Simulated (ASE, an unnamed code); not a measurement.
## AlH18C6N2Cl3 (Pnma) (120 atoms): a reference run and its variants

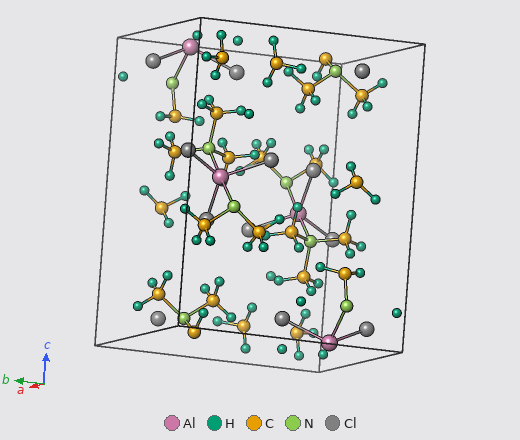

The cell (aluminium pink, hydrogen teal, carbon orange, nitrogen green, chlorine grey). Bonds to atoms that aren't drawn are left out. Some periodic images of atoms are drawn too.

The cell holds 120 atoms: 4 Al, 72 H, 24 C, 8 N and 12 Cl. Its edges and angles: a = 9.645 Å, b = 9.994 Å, c = 12.918 Å, α = 90.0°, β = 90.0°, γ = 90.0°. It derives from AlH18C6N2Cl3 (Pnma), repeated 1×1×1. AlH18C6N2Cl3, space group Pnma, structure from the Crystallography Open Database, 1 x 1 x 1 conventional cells; every coordinate displaced by a Gaussian of 0.02 Å; bonds to H set to neutron lengths (C-H 1.089, N-H 1.015, O-H 0.983, B-H 1.19 Å) where the listed ones are shorter.

Geometry: as built.

Reference run: Kohn-Sham DFT, PBE+D4, PAW (set soft_2), plane waves (unnamed code), cutoff 750 eV, Γ point, fermi-dirac smearing of 0.025 eV.

```
r.m.s. force component                           : 0.7557 eV/Å
gap (highest filled to lowest empty level) : 5.99 eV
SCF cycles                                       : 9
time                                             : 15 s on 4 threads of Arm Neoverse V2, shared host
```

Q: Estimate how much each variant changes the results, and its time and memory.
- support functions medium
- support functions low
- support functions high
- support functions medium, radius 3.32 Å
- support functions medium, radius 3.59 Å
- support functions medium, radius 3.83 Å
- support functions medium, radius 4.11 Å
- support functions medium, radius 4.62 Å
- support functions medium, radius 5.13 Å

Differences are against the run with plane waves at 750 eV (Kohn-Sham DFT, PBE+D4, PAW (set soft_2), plane waves), whose r.m.s. force component is 0.756 eV/Å. Energies are set beside the reference only for runs with its functional, potentials and electron count. Times are for 4 threads of Arm Neoverse V2, shared host.

| run | Δ force, r.m.s. (meV/Å) | share of r.m.s. force (%) | Δ energy (meV/atom) | Δ gap (eV) | cycles | time | host memory (GiB) |
| --- | --- | --- | --- | --- | --- | --- | --- |
| reference | - | - | - | - | 9 | 15 s | 2.7 |
| support functions medium | 0.733 | 0.0971 | -0.279 | 0 | 11 | 48 s | 2.4 |
| support functions low | 0.733 | 0.0971 | -0.279 | 0 | 11 | 47 s | 2.4 |
| support functions high | 0.342 | 0.0453 | -0.304 | 0 | 15 | 2.7 min | 5.0 |
| support functions medium, radius 3.32 Å | 0.905 | 0.120 | -0.279 | 0 | 11 | 45 s | 2.3 |
| support functions medium, radius 3.59 Å | 0.497 | 0.0657 | -0.279 | -1.0e-4 | 13 | 60 s | 2.6 |
| support functions medium, radius 3.83 Å | 0.44 | 0.0582 | -0.279 | -1.0e-4 | 13 | 71 s | 3.0 |
| support functions medium, radius 4.11 Å | 0.47 | 0.0622 | -0.279 | -1.0e-4 | 12 | 82 s | 3.3 |
| support functions medium, radius 4.62 Å | 0.456 | 0.0604 | -0.279 | -2.0e-4 | 12 | 2 min | 4.2 |
| support functions medium, radius 5.13 Å | 0.413 | 0.0547 | -0.279 | 0 | 14 | 3.6 min | 5.3 |

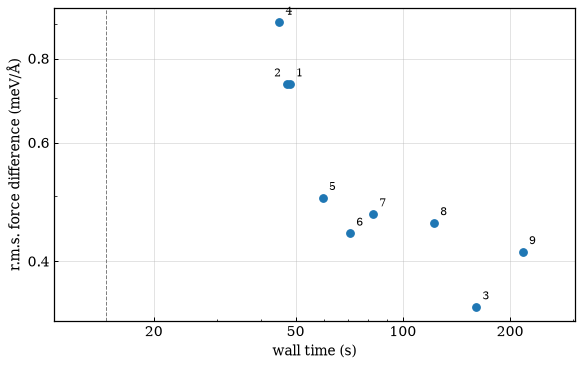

Force difference from the reference against wall time; the dashed line marks the reference's time. Points: 1 support functions medium; 2 support functions low; 3 support functions high; 4 support functions medium, radius 3.32 Å; 5 support functions medium, radius 3.59 Å; 6 support functions medium, radius 3.83 Å; 7 support functions medium, radius 4.11 Å; 8 support functions medium, radius 4.62 Å; 9 support functions medium, radius 5.13 Å.

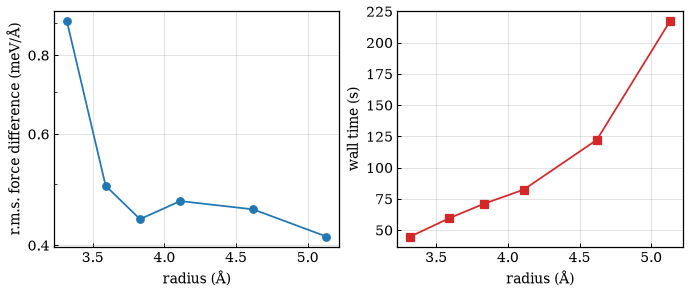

Force difference and time against the radius.

Among numerical settings the force difference runs from 0.34 meV/Å (support functions high) to 0.91 meV/Å (support functions medium, radius 3.32 Å). At 120 atoms the fastest of the runs at a preset level, support functions low, takes 3.2 times the time of plane waves, in 11 SCF cycles against 9. Differences between support functions and plane waves include what basis error the plane-wave run still has. As the radius goes from 3.32 to 5.13 Å, the force difference goes from 0.91 to 0.41 meV/Å (not steadily; the least is 0.41 at 5.13 Å), and the time from 45 s to 3.6 min. 

[Logs are printed without paths, hosts, clocks, repeated set-up lines and the standing remarks that a program may print on its own settings, such as how far it seeks lower states.]

[Hosts, paths, dates, database ids (printed as entryN), source tags and the programs' standing remarks are cut or masked in the printed files.]
